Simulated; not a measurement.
# The hydrogen on a lattice site H_N in Al3GaN4 (Pm) at charge +2, part 2 of 2

Wanted: the geometry of H_N at charge +2 in Al3GaN4 (Pm), and the states that it brings. We take a cell of 96 host atoms with 1 N taken out and 1 H put in.

Plane-wave PAW DFT, PBEsol; relaxation and single points of a defect supercell at fixed charge in a uniform background.

So far: The starting structure; Relaxing the atoms, PBEsol.

## 2. Relaxing the atoms, PBEsol (continued)

Level of this step: plane-wave PAW DFT, PBEsol; relaxation of all atoms of a defect supercell at fixed charge in a uniform background.

The steps of the relaxation:

```tsv
step	energy less that of the first step (eV)	largest force component (eV/Å)
1	0.0000	3.7133
2	-3.2623	1.2289
3	-4.2492	0.3270
4	-4.3045	0.0805
5	-4.3117	0.0397
6	-4.3139	0.0231
7	-4.3142	0.0287
8	-4.3144	0.0058
```

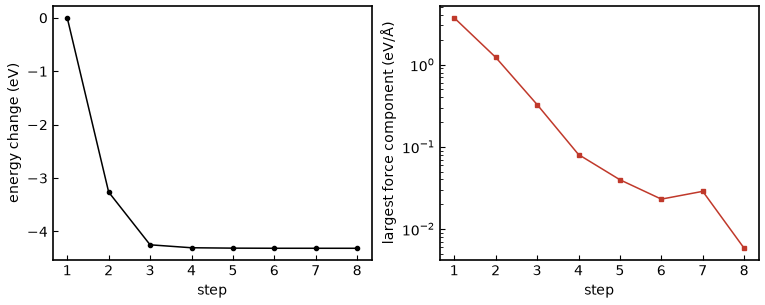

Energy and largest force along the relaxation.

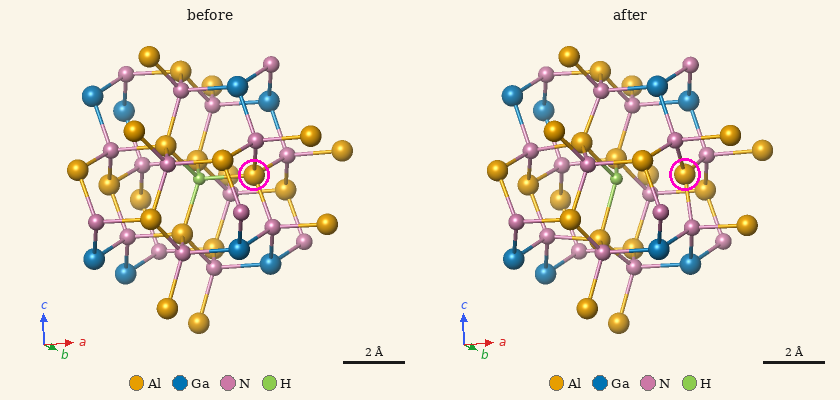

Before and after: the atoms that start within 5 Å of the centre. Al73, which moves most, is ringed if it is among them.

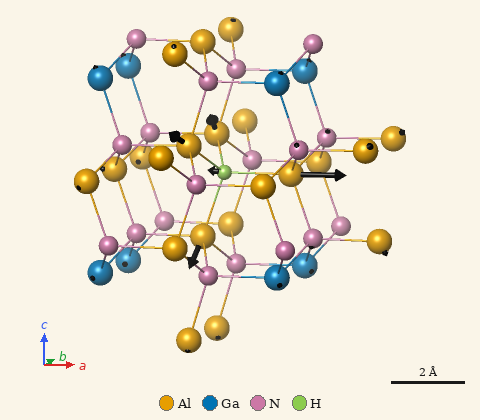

Displacements in the relaxation from the typed sites near the centre, exaggerated, the mean shift taken out; the longest in the cell stands for 0.39 Å.

The atoms that moved most (Å, from the sites as typed, ahead of the random displacement, the mean shift of all atoms taken out):

```tsv
atom	dx	dy	dz	length
Al73	0.390	0.000	0.003	0.390
Al66	-0.085	0.000	-0.200	0.217
Al91	-0.081	0.159	0.094	0.202
Al75	-0.081	-0.158	0.094	0.201
H78	-0.096	-0.001	0.010	0.096
N30	-0.062	0.000	-0.001	0.062
Al43	0.027	0.037	0.023	0.051
Al27	0.028	-0.036	0.023	0.051
```

The largest force component ends at 0.0058 eV/Å, within the tolerance of 0.02 eV/Å. The energy fell by 4.31 eV, counted from the randomly displaced start.

Neighbours of H78 at the end:

```tsv
atom	distance (Å)
Al75	2.068
Al91	2.070
Al66	2.098
Al73	2.391
N23	3.007
N48	3.016
N32	3.016
Al25	3.083
N77	3.111
N93	3.113
N62	3.121
N94	3.123
N69	3.139
N85	3.140
```

## 3. Levels and charges at this geometry

The relaxed structure is kept and the sampling changed to a 2×2×2 shifted mesh. This run also reports how far each state near the gap is spread.

The sampling is now a 2×2×2 shifted mesh.

Contents of qp2.point/input.yaml:

```yaml
crystal:
  checkpoint: "../qp2.relax.run"
  host: checkpoint
total_charge: 2
basis:
  ecutwfc: 420
  xc_grid: 2
hamiltonian:
  xc: pbesol
kpoints:
  mp_grid: { grid: [2, 2, 2], shift: [0.5, 0.5, 0.5] }
scf:
  occupations: { method: fermi_dirac, width: 0.01 }
  max_iter: 80
output:
  forces: true
  eigenvalues: true
  charged_corrections:
    epsilon: [4.99, 4.79, 4.8]
    static_epsilon: [9.98, 8.63, 8.67]
    defect_position: [0.561228, 0.5, 0.583578]
  eigenstates: { localisation: true }
  populations: true
checkpoint:
  read: "../qp2.relax.run"
  write: "../qp2.point.run"
  compress: false
  write_wavefunctions: false
  write_every: 100000
```

Command:

```bash
$ dft run input.yaml --threads 8 --pin off --max-ram 14131MiB --backend cpu --events-out ev --progress --plain --runs-dir out
```

Numbers of over 12 decimals in the logs are rounded to 6 here.

Log:

```text
[...]
crystal.checkpoint: the structure is that of <dir>, a `relax` run, at its step 8: its result, under pbesol at a charge of 2 e; 96 atoms read, 0 with a starting moment; crystal.structure_sha256 for this input is
[...]
Crystal: 96 atoms, lattice volume = 1026.364 Å³
Basis set: ecut = 420 eV, 20007 PW (Γ), exchange–correlation on 144×128×150 points (8 copies of the dense FFT grid, shifted against one another)
Bands: 345, of which v1, the nominal top of the filled ones, is band 249 counted from 1 (248 counted from 0)
Symmetry: 1 space group operations
[...]
k-points: 4 of 8 (time reversal used)
[...]
iter 1 solved again at ethr=4.58e-8 eV; its pass at ethr=3.10e-3 eV (dr2=2.28e-4 eV) is discarded
[...]
SCF iter   6: F=-81740.071311 eV  HF=-81740.071311 eV  |F-HF|=3.20e-10  |Δ(HF+E_count)|=   6.46e-9  Δρ=2.35e-7  dr2=5.76e-10  ethr=1.21e-12  ⟨swp⟩=1.5  Hψ=3921  notcnv=0
SCF 1 converged in 6 iterations: F = -81740.071311 eV  dr2 = 5.76e-10
[...]
SCF converged after 6 iterations
Free energy (F): -81740.071311 eV
[...]
Internal energy: -81740.071311 eV  (E = F + TS)
E sigma→0 (E₀):  -81740.071311 eV
Fermi energy:    9.371567 eV
[...]
--- Forces (eV/Å), atoms counted from 1 ---
  atom   1  Al    -0.00164832     0.00235081     0.00051936
  atom   2  Al    -0.00164179    -0.00247422    -0.00022543
  [... 20 atoms left out ...]
  atom  23  N     -0.00039081    -0.00819493     0.00036993
  [... 8 atoms left out ...]
  atom  32  N      0.00389225     0.00365623    -0.00085447
  [... 15 atoms left out ...]
  atom  48  N     -0.00354264    -0.00062004     0.00011995
  [... 17 atoms left out ...]
  atom  66  Al     0.00397151    -0.00024064    -0.00552563
  [... 4 atoms left out ...]
  atom  71  N      0.00543402    -0.00583515     0.00077896
  [... 1 atom left out ...]
  atom  73  Al    -0.00453513     0.00217758     0.00122828
  [... 1 atom left out ...]
  atom  75  Al     0.00100372    -0.00400784     0.00118210
  [... 2 atoms left out ...]
  atom  78  H     -0.00169645     0.00204227    -0.00155457
  [... 12 atoms left out ...]
  atom  91  Al     0.00786109     0.00531559     0.00234520
  [... 4 atoms left out ...]
  atom  96  N      0.00220244     0.00050680     0.00084855
  max |Σ_I F_I| component: 1.52e-4 eV/Å
[...]
F Makov-Payne    = n/a  (the rows are of the electrons' constant alone; dft place-levels tells what screens the charge)
[...]
--- Band table (eV) ---
[...]
[... further k-points left out ...]
--- Löwdin populations: 96 sites ---
  site symbol       q [e]
     0     Al      1.9011
     1     Al      1.8940
  [... 20 atoms left out ...]
    22      N      5.8652
  [... 8 atoms left out ...]
    31      N      5.9269
  [... 15 atoms left out ...]
    47      N      5.9270
  [... 17 atoms left out ...]
    65     Al      1.9188
  [... 4 atoms left out ...]
    70      N      5.8659
  [... 1 atom left out ...]
    72     Al      1.8958
  [... 1 atom left out ...]
    74     Al      1.9325
  [... 2 atoms left out ...]
    77      H      1.1849
  [... 12 atoms left out ...]
    90     Al      1.9322
  [... 4 atoms left out ...]
    95      N      5.9316
  spilling = 0.005414 (of n_electrons = 498.000000)
```

Run time: 81 s. Hardware: 8 threads of Arm Neoverse V1, shared host; peak memory 6.1 GiB; 10 min of CPU time.

Under PBEsol at a 2×2×2 shifted mesh the largest force component on this structure is 0.02 eV/Å.

States next to the filling edge at the first k-point, on the run's own zero (eigenstates.tsv). The participation number counts the atoms that a state is spread over, of 96; bands count from 0.

```tsv
spin	band	energy (eV)	occupation	participation	largest share on	share
both	243	7.218	2.00	46.8	N47	0.04
both	244	7.245	2.00	43.7	N15	0.05
both	245	7.271	2.00	41.3	N95	0.06
both	246	7.283	2.00	50.6	N39	0.04
both	247	7.457	2.00	51.7	N8	0.04
both	248	7.485	2.00	49.6	N8	0.03
both	249	11.252	0.00	11.3	H78	0.23
both	250	11.300	0.00	10.2	H78	0.24
both	251	11.403	0.00	11.6	H78	0.22
both	252	12.026	0.00	77.5	H78	0.03
both	253	12.372	0.00	84.5	Al91	0.02
```

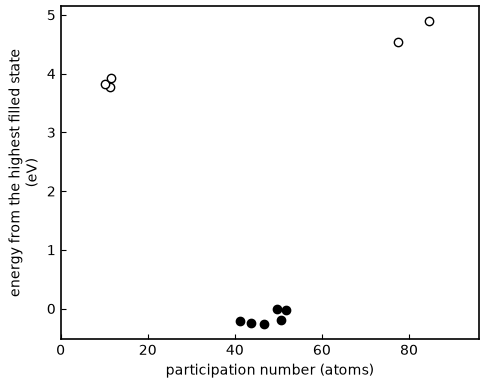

States next to the filling edge at the first k-point: energy against spread. Filled marks are occupied, open marks empty.

Under PBEsol at the first k-point of a 2×2×2 shifted mesh, the highest filled state is spread over 50 of 96 atoms, and the lowest empty one, 3.77 eV above it, is spread over 11 of 96 atoms.

Valence electrons by atom (Löwdin), nearest atoms first, with the excess over far atoms of the same element, which can also hold differences between inequivalent host sites (the log counts sites from 0):

```tsv
atom	distance from the centre (Å)	electrons	excess
H78	0.10	1.185	-
Al91	2.10	1.932	0.031
Al75	2.11	1.932	0.032
Al66	2.12	1.919	0.018
Al73	2.29	1.896	-0.005
N23	3.08	5.865	-0.071
N48	3.09	5.927	-0.009
N32	3.10	5.927	-0.009
```

From the caveats of place-levels on the PBEsol run of this state at a 2×2×2 shifted mesh, each cut to its opening words:

- charge +2: it parts from the run at its places by a charge that spreads by about 2.2 Å along one vector (1.6 Å or more is wide), by its potential at epsilon [4.99, 4.79, [...]

## 4. Summary of results

| Property | Result |
| --- | --- |
| charge | +2 |
| total moment | none, the run has no spin polarisation |
| energy gained in the first finished relaxation of this state as set up | 4.31 eV, from the randomly displaced start |
| largest displacement from the ideal sites | 0.39 Å |
| neighbours of H78 | Al 2.07, Al 2.07, Al 2.10, Al 2.39, N 3.01, N 3.02, N 3.02 Å |
| move of H78 off its site | 0.10 Å |
| highest filled state at the first k-point | spread over 50 of 96 atoms |
| lowest empty state at the first k-point | 3.77 eV above it, spread over 11 of 96 atoms |

**Reading.** At charge +2 the cell relaxes by 4.31 eV from its start (a figure that depends in part on that start) in its first finished relaxation; after the last one (PBEsol) atoms stand up to 0.39 Å from the ideal sites; at the first k-point the highest filled state is spread over 50 of 96 atoms and the lowest empty one lies 3.77 eV above it. place-levels (PBEsol) holds charge +2 at 0 μB, and puts (+3/+2) at 0.00 eV (with band filling) and (+2/+1) at 2.41 eV (no change of the lowest state) above the valence top, with a gap of 3.48 eV. The energy fell by 4.314 eV from the randomly displaced start; against the sites as typed, Al73 ends farthest off, by 0.39 Å, once the mean shift is taken out. Against a neutral run at the same places, place-levels reads the difference in charge as wide (2.23 Å where it is widest against the cell, wide from 1.63 Å); the carrier so read can be that of either run. What this leaves open: PBEsol makes the gap too small and tends to spread out bound carriers.

[Logs are printed without paths, hosts, clocks, repeated set-up lines and the standing remarks that a program may print on its own settings, such as how far it seeks lower states.]

[Hosts, paths, dates, database ids (printed as entryN), source tags and the programs' standing remarks are cut or masked in the printed files.]

[A defect's name tells the site on which it was built; relaxed atoms can leave that site.]

[For some hosts the program warned that the k-mesh of the response run may be too coarse for force constants and the static dielectric constant; such warnings are not shown here.]
